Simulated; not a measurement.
# C₂H₄N₂O: one molecule under many settings, part 2 of 2

Gaussian basis; the settings change from run to run. Earlier steps stand in the parts before.

## (6) B97M-V/cc-pVTZ

Set apart from the defaults: atoms shaken by 0.15 Å.

in.yaml reads:

```yaml
crystal:
  periodic: [false, false, false]
  atoms:
    - {symbol: N, position_ang: [-2.625261, -1.009206, 1.483919]}
    - {symbol: C, position_ang: [-1.856434, -0.399709, 0.773943]}
    - {symbol: O, position_ang: [-0.961589, 0.298112, 0.331833]}
    - {symbol: C, position_ang: [0.453087, -0.155434, 0.259215]}
    - {symbol: N, position_ang: [1.302867, 0.316095, -0.855991]}
    - {symbol: H, position_ang: [0.310672, -1.156174, -0.268985]}
    - {symbol: H, position_ang: [0.903177, -0.257993, 0.909442]}
    - {symbol: H, position_ang: [1.238585, 1.391181, -0.357716]}
    - {symbol: H, position_ang: [0.570788, 0.614006, -1.770455]}
basis:
  gaussian: {orbitals: cc-pVTZ}
hamiltonian: {xc: {name: B97M-V}}
output: {forces: true}
```

On the command line:

```bash
dft run in.yaml --threads 2 --pin off --events-out ev --progress --plain --max-ram 4352MiB
```

Output, cut to the lines that bear on the results:

```text
Functional definition: B97M-V
  name "B97M-V"
  cite "Mardirossian & Head-Gordon, J. Chem. Phys. 142, 074111 (2015) doi:10.1063/1.4907719"
  cite "Becke, J. Chem. Phys. 107, 8554 (1997) doi:10.1063/1.475007"
  cite "Vydrov & Van Voorhis, J. Chem. Phys. 133, 244103 (2010) doi:10.1063/1.3521275"
  # Of w^i u^j: cxij and so on, Table III.
[...]
  gx(w, u) = cx00 + cx01*u + cx02*u^2 + (cx10 + cx11*u)*w
  gss(w, u) = css00 + css02*u^2 + css10*w + (css32*w^3 + css42*w^4)*u^2
  gos(w, u) = cos00 + cos01*u + cos03*u^3 + cos10*w + cos32*w^3*u^2
[...]
      + integral(e_c_pw_mod_opposite_spin*gos(b97_w_opposite, b97_u_opposite)) + vv10(b, c)
1085 factors; their error is unknown
[...]
mean field -7161.01478243 eV, -263.1624393440 hartree, gradient 6.4e-5 eV, S^2 0.000000; 0 other end points of the search recorded, 0 dependent functions left out
[...]
reference -7161.01483015 eV, -263.1624410980 hartree; 19, 19 occupied and 187, 187 virtual orbitals, 1085 factors
Total energy: -7161.01483015 eV, -263.1624410980 hartree
Atom 0 at    -2.625261    -1.009206     1.483919 Å, force     2.647878     2.222514    -3.440716 eV/Å
Atom 1 at    -1.856434    -0.399709     0.773943 Å, force    -4.750279    -4.590361     5.605812 eV/Å
Atom 2 at    -0.961589     0.298112     0.331833 Å, force     3.471339     3.723357    -1.748512 eV/Å
Atom 3 at     0.453087    -0.155434     0.259215 Å, force   -13.591104    -3.246411   -24.693585 eV/Å
Atom 4 at     1.302867     0.316095    -0.855991 Å, force    -4.228554     7.621646     0.683751 eV/Å
Atom 5 at     0.310672    -1.156174    -0.268985 Å, force    -0.338647     0.336849     2.069178 eV/Å
Atom 6 at     0.903177    -0.257993     0.909442 Å, force    12.699108    -1.995794    20.819898 eV/Å
Atom 7 at     1.238585     1.391181    -0.357716 Å, force     1.567327    -2.488371    -2.612394 eV/Å
Atom 8 at     0.570788     0.614006    -1.770455 Å, force     2.522933    -1.583429     3.316568 eV/Å
Dipole moment:     0.714155     0.436968    -0.396516 e Å
```

It took 17 s on 2 threads of AMD EPYC, shared host; peak memory 0.28 GiB.

Largest force 28.373 eV/Å, dipole 4.45 D.

## (7) B3LYP/def2-SVP

Options: charge -1, multiplicity 2, restricted open-shell orbitals, atoms shaken by 0.15 Å, density fitting with def2-universal-jkfit, the search for lower states set to off.

in.yaml reads:

```yaml
crystal:
  periodic: [false, false, false]
  atoms:
    - {symbol: N, position_ang: [-1.958223, -1.001578, 1.514707]}
    - {symbol: C, position_ang: [-1.709343, -0.181686, 0.833688]}
    - {symbol: O, position_ang: [-0.917733, 0.591510, 0.284802]}
    - {symbol: C, position_ang: [0.555167, -0.348942, -0.043365]}
    - {symbol: N, position_ang: [1.263995, 0.643306, -0.742362]}
    - {symbol: H, position_ang: [0.185600, -1.232924, -0.510141]}
    - {symbol: H, position_ang: [0.785524, -0.364907, 1.277703]}
    - {symbol: H, position_ang: [1.508613, 1.373853, -0.440124]}
    - {symbol: H, position_ang: [0.884121, 0.433128, -1.348622]}
basis:
  gaussian: {orbitals: def2-SVP, fitting: {mean_field: def2-universal-jkfit}}
total_charge: -1
magnetization: {spin_polarized: false, initial_magnetization: 1}
hamiltonian: {xc: {name: B3LYP}}
scf: {lower_state_search: off}
```

Same command.

Output, cut to the lines that bear on the results:

```text
Functional definition: B3LYP
  name "B3LYP"
  cite "Stephens, Devlin, Chabalowski & Frisch, J. Phys. Chem. 98, 11623 (1994) doi:10.1021/j100096a001"
  cite "Becke, Phys. Rev. A 38, 3098 (1988) doi:10.1103/PhysRevA.38.3098"
  cite "Lee, Yang & Parr, Phys. Rev. B 37, 785 (1988) doi:10.1103/PhysRevB.37.785"
  cite "Vosko, Wilk & Nusair, Can. J. Phys. 58, 1200 (1980) doi:10.1139/p80-159"
[...]
453 factors; integrals over basis functions are off by at most 3.4e-1 eV
[...]
mean field -7150.83773531 eV, -262.7884397607 hartree, gradient 8.2e-6 eV, S^2 0.750000; 0 other end points of the search recorded, 0 dependent functions left out
reference -7150.83794744 eV, -262.7884475563 hartree; 20, 19 occupied and 70, 71 virtual orbitals, 453 factors
Total energy: -7150.83794744 eV, -262.7884475563 hartree
Checks for a lower state left out: stability, starts, cluster_reference, orbital_swaps, neighbouring_geometries, increment
```

It took 2.3 s on 2 threads of AMD EPYC, shared host.

## (8) wB97M-V/def2-TZVPD

This run has unrestricted orbitals, high accuracy.

in.yaml reads:

```yaml
crystal:
  periodic: [false, false, false]
  atoms:
    - {symbol: N, position_ang: [-2.519911, -0.886124, 1.436677]}
    - {symbol: C, position_ang: [-1.764267, -0.288344, 0.797293]}
    - {symbol: O, position_ang: [-0.933966, 0.376586, 0.089669]}
    - {symbol: C, position_ang: [0.438953, -0.245118, -0.001970]}
    - {symbol: N, position_ang: [1.282085, 0.527155, -0.781311]}
    - {symbol: H, position_ang: [0.281947, -1.234324, -0.431942]}
    - {symbol: H, position_ang: [0.792985, -0.320776, 1.026130]}
    - {symbol: H, position_ang: [1.492471, 1.436457, -0.399039]}
    - {symbol: H, position_ang: [1.018104, 0.588188, -1.752808]}
basis:
  gaussian: {orbitals: def2-TZVPD}
magnetization: {spin_polarized: true, initial_magnetization: 0}
hamiltonian: {xc: {name: wB97M-V}}
accuracy: high
```

The command is unchanged.

Output, cut to the lines that bear on the results:

```text
Functional definition: wB97M-V
  name "wB97M-V"
  cite "Mardirossian & Head-Gordon, J. Chem. Phys. 144, 214110 (2016) doi:10.1063/1.4952647"
  cite "Becke, J. Chem. Phys. 107, 8554 (1997) doi:10.1063/1.475007"
  cite "Vydrov & Van Voorhis, J. Chem. Phys. 133, 244103 (2010) doi:10.1063/1.3521275"
  # Of w^i u^j: cxij and so on, Table III.
[...]
  gx(w, u) = 1 - cx + cx01*u + cx10*w
  gss(w, u) = css00 + css04*u^4 + css10*w + css20*w^2 + css43*w^4*u^3
  gos(w, u) = cos00 + cos10*w + (cos20 + cos21*u)*w^2 + (cos60 + cos61*u)*w^6
[...]
      + integral(e_c_pw_mod_opposite_spin*gos(b97_w_opposite, b97_u_opposite)) + vv10(b, c)
3653 factors; integrals over basis functions are off by at most 4.0e-9 eV
524 factors; integrals over basis functions are off by at most 2.4e-9 eV
[...]
mean field -7165.45745605 eV, -263.3257045884 hartree, gradient 7.6e-8 eV, S^2 0.000000; 0 other end points of the search recorded, 0 dependent functions left out
reference -7165.45746181 eV, -263.3257048001 hartree; 19, 19 occupied and 205, 205 virtual orbitals, 3653 factors
Total energy: -7165.45746181 eV, -263.3257048001 hartree
```

Wall time 2 min (2 threads of AMD EPYC, shared host); peak memory 2.4 GiB.

⟨S²⟩ 0.000.

## (9) rPW86-PBE/aug-cc-pVTZ

This run has coordinates scaled by 0.96, a grid of angular degree 11, D3(BJ) dispersion.

in.yaml reads:

```yaml
crystal:
  periodic: [false, false, false]
  atoms:
    - {symbol: N, position_ang: [-2.419114, -0.850679, 1.379210]}
    - {symbol: C, position_ang: [-1.693697, -0.276810, 0.765402]}
    - {symbol: O, position_ang: [-0.896607, 0.361523, 0.086082]}
    - {symbol: C, position_ang: [0.421395, -0.235314, -0.001891]}
    - {symbol: N, position_ang: [1.230801, 0.506069, -0.750058]}
    - {symbol: H, position_ang: [0.270669, -1.184951, -0.414665]}
    - {symbol: H, position_ang: [0.761266, -0.307945, 0.985085]}
    - {symbol: H, position_ang: [1.432772, 1.378999, -0.383078]}
    - {symbol: H, position_ang: [0.977379, 0.564661, -1.682696]}
basis:
  gaussian: {orbitals: aug-cc-pVTZ, final_grid: {core_spheres: 5, valence_spheres: 4, degree: 11}}
hamiltonian: {xc: {name: rPW86-PBE}, dispersion: d3bj}
```

The command is unchanged.

Output:

```text
Functional definition: rPW86-PBE
  name "rPW86-PBE"
  cite "Murray, Lee & Langreth, J. Chem. Theory Comput. 5, 2754 (2009) doi:10.1021/ct900365q"
  cite "Perdew, Burke & Ernzerhof, Phys. Rev. Lett. 77, 3865 (1996) doi:10.1103/PhysRevLett.77.3865"
  parent pbe
  exchange = rpw86_x
  correlation = pbe_c
1279 factors; their error is unknown
mean field evaluation 1: about -7165.0548 eV, gradient 9.5e1 eV
mean field evaluation 2: about -7127.1961 eV, gradient 1.5e2 eV
mean field evaluation 4: about -7180.9787 eV, gradient 2.0e1 eV
mean field evaluation 8: about -7181.7600 eV, gradient 1.5e-1 eV
mean field -7181.73613863 eV, -263.9239351391 hartree, gradient 2.5e-5 eV, S^2 0.000000; 0 other end points of the search recorded, 0 dependent functions left out
reference -7181.73624481 eV, -263.9239390411 hartree; 19, 19 occupied and 303, 303 virtual orbitals, 1279 factors
Total energy: -7181.88847666 eV, -263.9295334584 hartree
```

Wall time 13 s (2 threads of AMD EPYC, shared host); peak memory 0.98 GiB.

## (10) PBE0/cc-pVTZ

Set apart from the defaults: coordinates scaled by 0.92, D3(BJ) dispersion, the search for lower states set to off.

in.yaml reads:

```yaml
crystal:
  periodic: [false, false, false]
  atoms:
    - {symbol: N, position_ang: [-2.318318, -0.815234, 1.321743]}
    - {symbol: C, position_ang: [-1.623126, -0.265277, 0.733510]}
    - {symbol: O, position_ang: [-0.859249, 0.346459, 0.082496]}
    - {symbol: C, position_ang: [0.403837, -0.225509, -0.001813]}
    - {symbol: N, position_ang: [1.179518, 0.484983, -0.718806]}
    - {symbol: H, position_ang: [0.259391, -1.135578, -0.397387]}
    - {symbol: H, position_ang: [0.729546, -0.295114, 0.944040]}
    - {symbol: H, position_ang: [1.373073, 1.321540, -0.367116]}
    - {symbol: H, position_ang: [0.936655, 0.541133, -1.612584]}
basis:
  gaussian: {orbitals: cc-pVTZ}
hamiltonian: {xc: {name: PBE0}, dispersion: d3bj}
scf: {lower_state_search: off}
```

Same command.

Output, cut to the lines that bear on the results:

```text
Functional definition: PBE0
  name "PBE0"
  cite "Adamo & Barone, J. Chem. Phys. 110, 6158 (1999) doi:10.1063/1.478522"
  cite "Perdew, Burke & Ernzerhof, Phys. Rev. Lett. 77, 3865 (1996) doi:10.1103/PhysRevLett.77.3865"
  parent pbe
[...]
1109 factors; their error is unknown
[...]
mean field -7157.03347982 eV, -263.0161291718 hartree, gradient 4.7e-6 eV, S^2 0.000000; 0 other end points of the search recorded, 0 dependent functions left out
reference -7157.03350328 eV, -263.0161300338 hartree; 19, 19 occupied and 187, 187 virtual orbitals, 1109 factors
Total energy: -7157.16434479 eV, -263.0209383707 hartree
Checks for a lower state left out: stability, starts, cluster_reference, orbital_swaps, neighbouring_geometries, increment
```

Wall time 3.6 s (2 threads of AMD EPYC, shared host); peak memory 0.32 GiB.

## (11) The runs in one table

| level | charge | multiplicity | geometry | functions | energy (eV) | time |
| --- | --- | --- | --- | --- | --- | --- |
| CAM-B3LYP/6-31G | 0 | 1 | relaxed | 53 | -7158.833 | 1.4 s |
| B2PLYP/def2-SVP | 1 | 2 | scaled | 90 | -7139.416 | 26 s |
| BLYP/def2-TZVP | 0 | 1 | shaken | 179 | -7165.774 | 3.1 s |
| rPW86-PBE/aug-cc-pVTZ | 0 | 1 | relaxed | 322 | -7182.484 | 2.1 min |
| B97M-V/cc-pVTZ | 0 | 1 | shaken | 206 | -7161.015 | 17 s |
| B3LYP/def2-SVP | -1 | 2 | shaken | 90 | -7150.838 | 2.3 s |
| wB97M-V/def2-TZVPD | 0 | 1 | relaxed | 224 | -7165.457 | 2 min |
| rPW86-PBE/aug-cc-pVTZ | 0 | 1 | scaled | 322 | -7181.888 | 13 s |
| PBE0/cc-pVTZ | 0 | 1 | scaled | 206 | -7157.164 | 3.6 s |

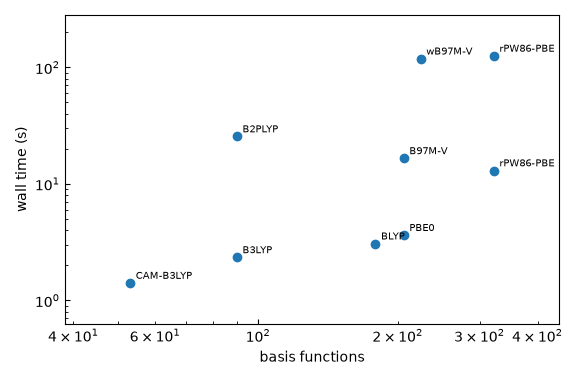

Wall time against the number of basis functions (shared host).

## (12) What came out

The summary covers parts 1 to 2.

| quantity | value |
| --- | --- |
| runs | 9 |
| quickest | CAM-B3LYP/6-31G, 1.4 s |
| slowest | rPW86-PBE/aug-cc-pVTZ, 2.1 min |
| spread of total energies, same state and geometry | 23.7 eV |
| dipole, same state and geometry | 4.70 to 5.13 D |

What this shows: Run time spans a factor of 89, from CAM-B3LYP/6-31G to rPW86-PBE/aug-cc-pVTZ. The jobs differ in tasks and options as well as level. Total energies at one charge and spin differ by 24 eV between levels, so only differences within one level mean anything. At the PBE0-D4/def2-TZVP geometry and in the same state, runs without warnings or point charges leave forces up to 1.88 eV/Å (CAM-B3LYP/6-31G), against 28.4 eV/Å where the atoms were moved.
